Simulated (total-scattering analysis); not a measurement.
# From S(Q) to G(r): range and window, shown on amorphous Zn₅₀S₂₅Se₂₅

600 atoms of amorphous Zn₅₀S₂₅Se₂₅ at 300 K were simulated by classical molecular dynamics, Stillinger-Weber II-VI potential (Zhou et al., Phys. Rev. B 88, 085309 (2013)). The density is 4.46 g/cm³. All curves are averages over 8.4 ps. How it was made: 600 atoms placed at random at 4.56 g/cm³, melted at 2600 K for 8 ps, cooled at 50 K/ps. So fast a quench leaves no time for crystals.

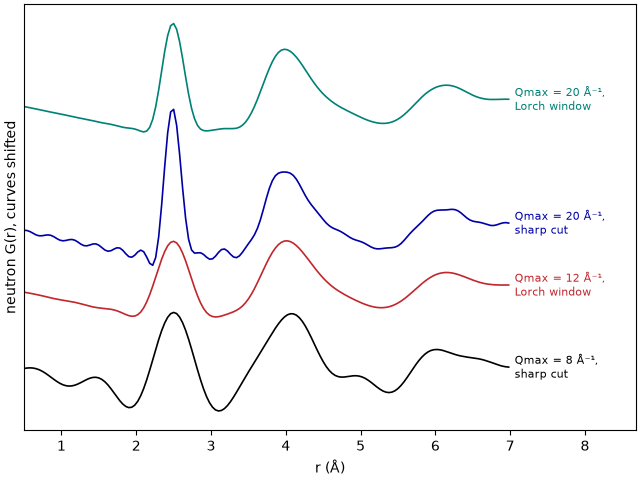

G(r) is the sine transform of Q(S(Q) − 1), and S(Q) is only known up to some Qmax. With a sharp cut and a larger Qmax narrow peaks get sharper: the one at 2.50 Å rises from 1.8 Å⁻² at 8 Å⁻¹ to 4.1 Å⁻² at 20 Å⁻¹. A sharp cut also leaves ripples where there are no pairs, well below the first peak at 2.49 Å. A Lorch window, which fades S(Q) − 1 out towards Qmax, takes most of them away and widens the peaks in return.

The run (LAMMPS, dynamics of 91800 steps in all, Zn2SeS, 600 atoms) took 2.1 min on 1 thread of Arm Neoverse V1, shared host.
